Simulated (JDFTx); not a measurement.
## Band-structure run of Li2S

The run: band-structure run of Li2S (Fm-3m, 3 atoms in the cell). Method and program: Kohn-Sham DFT of a periodic cell, LDA, PseudoDojo-SR-LDA-0.4.1-standard, no spin polarisation (JDFTx 1.7.0 (patched build)).

The structure derives from an entry of the Crystallography Open Database.

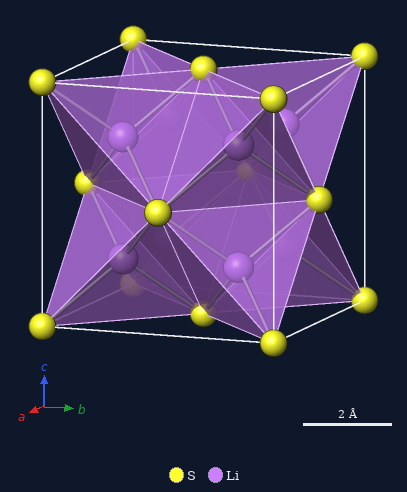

**Figure 1.** The structure (polyhedral view of the cell 4 times as large as that of the calculation, set on its symmetry axes, seen slightly off an axis; polyhedra are completed across the faces of the cell). An atom can appear more than once, as a periodic image.

## The input
```
include Li2S.lattice
coords-type Lattice
include Li2S.ionpos

ion-species pseudo/S.upf
ion-species pseudo/Li.upf
elec-cutoff 37 296
elec-ex-corr lda-PW
elec-smearing Fermi 0.0018374661
elec-n-bands 11
electronic-minimize nIterations 30 energyDiffThreshold 1e-06
davidson-band-ratio 1.3
forces-output-coords Cartesian
include path.kpoints
symmetries none
fix-electron-density run.$VAR

dump-name bands.$VAR
dump End Ecomponents EigStats BandEigs Kpoints Forces
```

## File Li2S.lattice
```
lattice \
    0.0000000000     5.3753259615     5.3753259615 \
    5.3753259615     0.0000000000     5.3753259615 \
    5.3753259615     5.3753259615     0.0000000000
```

## File Li2S.ionpos
```
ion S      0.0000000000     0.0000000000     0.0000000000 1
ion Li     0.7500000000     0.7500000000     0.7500000000 1
ion Li     0.2500000000     0.2500000000     0.2500000000 1
```

## File path.kpoints
```
kpoint +0.0000000000 +0.0000000000 +0.0000000000 0.020000000000
kpoint +0.0714285714 +0.0000000000 +0.0714285714 0.020000000000
kpoint +0.1428571429 +0.0000000000 +0.1428571429 0.020000000000
kpoint +0.2142857143 +0.0000000000 +0.2142857143 0.020000000000
kpoint +0.2857142857 +0.0000000000 +0.2857142857 0.020000000000
kpoint +0.3571428571 +0.0000000000 +0.3571428571 0.020000000000
kpoint +0.4285714286 +0.0000000000 +0.4285714286 0.020000000000
kpoint +0.5000000000 +0.0000000000 +0.5000000000 0.020000000000
kpoint +0.5000000000 +0.0833333333 +0.5833333333 0.020000000000
kpoint +0.5000000000 +0.1666666667 +0.6666666667 0.020000000000
kpoint +0.5000000000 +0.2500000000 +0.7500000000 0.020000000000
kpoint +0.4375000000 +0.3125000000 +0.7500000000 0.020000000000
kpoint +0.3750000000 +0.3750000000 +0.7500000000 0.020000000000
kpoint +0.3281250000 +0.3281250000 +0.6562500000 0.020000000000
kpoint +0.2812500000 +0.2812500000 +0.5625000000 0.020000000000
kpoint +0.2343750000 +0.2343750000 +0.4687500000 0.020000000000
kpoint +0.1875000000 +0.1875000000 +0.3750000000 0.020000000000
kpoint +0.1406250000 +0.1406250000 +0.2812500000 0.020000000000
kpoint +0.0937500000 +0.0937500000 +0.1875000000 0.020000000000
kpoint +0.0468750000 +0.0468750000 +0.0937500000 0.020000000000
kpoint +0.0000000000 +0.0000000000 +0.0000000000 0.020000000000
kpoint +0.0833333333 +0.0833333333 +0.0833333333 0.020000000000
kpoint +0.1666666667 +0.1666666667 +0.1666666667 0.020000000000
kpoint +0.2500000000 +0.2500000000 +0.2500000000 0.020000000000
kpoint +0.3333333333 +0.3333333333 +0.3333333333 0.020000000000
kpoint +0.4166666667 +0.4166666667 +0.4166666667 0.020000000000
kpoint +0.5000000000 +0.5000000000 +0.5000000000 0.020000000000
kpoint +0.5250000000 +0.4500000000 +0.5250000000 0.020000000000
kpoint +0.5500000000 +0.4000000000 +0.5500000000 0.020000000000
kpoint +0.5750000000 +0.3500000000 +0.5750000000 0.020000000000
kpoint +0.6000000000 +0.3000000000 +0.6000000000 0.020000000000
kpoint +0.6250000000 +0.2500000000 +0.6250000000 0.020000000000
kpoint +0.5625000000 +0.2500000000 +0.6875000000 0.020000000000
kpoint +0.5000000000 +0.2500000000 +0.7500000000 0.020000000000
kpoint +0.5000000000 +0.2916666667 +0.7083333333 0.020000000000
kpoint +0.5000000000 +0.3333333333 +0.6666666667 0.020000000000
kpoint +0.5000000000 +0.3750000000 +0.6250000000 0.020000000000
kpoint +0.5000000000 +0.4166666667 +0.5833333333 0.020000000000
kpoint +0.5000000000 +0.4583333333 +0.5416666667 0.020000000000
kpoint +0.5000000000 +0.5000000000 +0.5000000000 0.020000000000
kpoint +0.4791666667 +0.4791666667 +0.5416666667 0.020000000000
kpoint +0.4583333333 +0.4583333333 +0.5833333333 0.020000000000
kpoint +0.4375000000 +0.4375000000 +0.6250000000 0.020000000000
kpoint +0.4166666667 +0.4166666667 +0.6666666667 0.020000000000
kpoint +0.3958333333 +0.3958333333 +0.7083333333 0.020000000000
kpoint +0.3750000000 +0.3750000000 +0.7500000000 0.020000000000
kpoint +0.6250000000 +0.2500000000 +0.6250000000 0.020000000000
kpoint +0.5833333333 +0.1666666667 +0.5833333333 0.020000000000
kpoint +0.5416666667 +0.0833333333 +0.5416666667 0.020000000000
kpoint +0.5000000000 +0.0000000000 +0.5000000000 0.020000000000
```

Launched with:
```bash
jdftx -c 1 -i bands.in -o bands.out
```

## The program's output
```
*************** JDFTx 1.7.0 (patched build) ***************

Input parsed successfully to the following command list (including defaults):
[... the input with its defaults ...]

---------- Initializing the Grid ----------
R =
[            0      5.37533      5.37533  ]
[      5.37533            0      5.37533  ]
[      5.37533      5.37533            0  ]
unit cell volume = 310.631
G =
[  -0.584447   0.584447   0.584447  ]
[   0.584447  -0.584447   0.584447  ]
[   0.584447   0.584447  -0.584447  ]
Minimum fftbox size, Smin = [  60  60  60  ]
Chosen fftbox size, S = [  60  60  60  ]

---------- Initializing tighter grid for wavefunction operations ----------
R =
[            0      5.37533      5.37533  ]
[      5.37533            0      5.37533  ]
[      5.37533      5.37533            0  ]
unit cell volume = 310.631
G =
[  -0.584447   0.584447   0.584447  ]
[   0.584447  -0.584447   0.584447  ]
[   0.584447   0.584447  -0.584447  ]
Minimum fftbox size, Smin = [  44  44  44  ]
Chosen fftbox size, S = [  48  48  48  ]

---------- Exchange Correlation functional ----------
Initalized Slater LDA exchange.
Initalized Perdew-Wang LDA correlation.

---------- Setting up pseudopotentials ----------
Width of ionic core gaussian charges (only for fluid interactions / plotting) set to 0

Reading pseudopotential file 'pseudo/S.upf':
  'S' pseudopotential, 'SLA  PW   NOGX NOGC' functional
  Generated using ONCVPSP code by D. R. Hamann
  6 valence electrons, 2 orbitals, 6 projectors, 1001 radial grid points, with lMax = 2
    3S    l: 0   occupation:  2.0   eigenvalue: -0.635064
    3P    l: 1   occupation:  4.0   eigenvalue: -0.261175
  Core radius for overlap checks: 1.67 bohrs.

Reading pseudopotential file 'pseudo/Li.upf':
  'Li' pseudopotential, 'SLA  PW   NOGX NOGC' functional
  Generated using ONCVPSP code by D. R. Hamann
  3 valence electrons, 2 orbitals, 4 projectors, 1001 radial grid points, with lMax = 1
    1S    l: 0   occupation:  2.0   eigenvalue: -1.878377
    2S    l: 0   occupation:  1.0   eigenvalue: -0.105608
  Core radius for overlap checks: 1.34 bohrs.

Initialized 2 species with 3 total atoms.

Folded 50 k-points by 1x1x1 to 50 k-points.

---------- Setting up k-points, bands, fillings ----------
No reducable k-points.
Computing the number of bands and number of electrons
Calculating initial fillings.
nElectrons:  12.000000   nBands: 11   nStates: 50

----- Setting up reduced wavefunction bases (one per k-point) -----
average nbasis = 3335.320 , ideal nbasis = 3339.189

---------- Setting up ewald sum ----------
Optimum gaussian width for ewald sums = 2.281849 bohr.
Real space sum over 1331 unit cells with max indices [  5  5  5  ]
Reciprocal space sum over 3375 terms with max indices [  7  7  7  ]

---------- Allocating electronic variables ----------
Reading n from file 'run.n' ... done
Initializing wave functions:  linear combination of atomic orbitals
Note: number of bands (11) exceeds available atomic orbitals (8)

----------- Band structure minimization -------------
Minimization will be done independently for each quantum number.

---- Minimization of quantum number:     0  [ +0.0000000 +0.0000000 +0.0000000 ]  0.040000000 ----
BandDavidson: Iter:   0  Eband: +0.018122918741941
BandDavidson: Iter:   1  Eband: -0.041273617227633  dEband: -5.939654e-02
BandDavidson: Iter:   2  Eband: -0.054029735291143  dEband: -1.275612e-02
BandDavidson: Iter:   3  Eband: -0.058173034410169  dEband: -4.143299e-03
[... 740 lines of inner loops ...]
BandDavidson: Iter:   8  Eband: -0.051099982908602  dEband: -1.088561e-06
BandDavidson: Iter:   9  Eband: -0.051100395937517  dEband: -4.130289e-07
BandDavidson: Converged (dEband<1.000000e-06)
	FillingsUpdate:  mu: +0.143567111  nElectrons: 12.000000

Dumping 'bands.eigStats' ...
	eMin: -1.508645 at state 20 ( [ +0.000000 +0.000000 +0.000000 ] spin 0 )
	HOMO: +0.077941 at state 0 ( [ +0.000000 +0.000000 +0.000000 ] spin 0 )
	mu  : +0.143567
	LUMO: +0.194422 at state 7 ( [ +0.500000 +0.000000 +0.500000 ] spin 0 )
	eMax: +0.539049 at state 39 ( [ +0.500000 +0.500000 +0.500000 ] spin 0 )
	HOMO-LUMO gap: +0.116481
	Optical gap  : +0.149812 at state 0 ( [ +0.000000 +0.000000 +0.000000 ] spin 0 )
Done!
```

## Key numbers

| quantity | value |
| --- | --- |
| outcome | converged |
| space group (tolerance 0.01 Å) | Fm-3m (225) |
| electrons treated | 12 |
| gap on the band path | 3.17 eV |
| hardware | 1 thread of Intel Xeon (Sapphire Rapids), 64 GiB of memory available, shared host |
| wall time | 23 s |
| peak memory | 0.09 GiB |
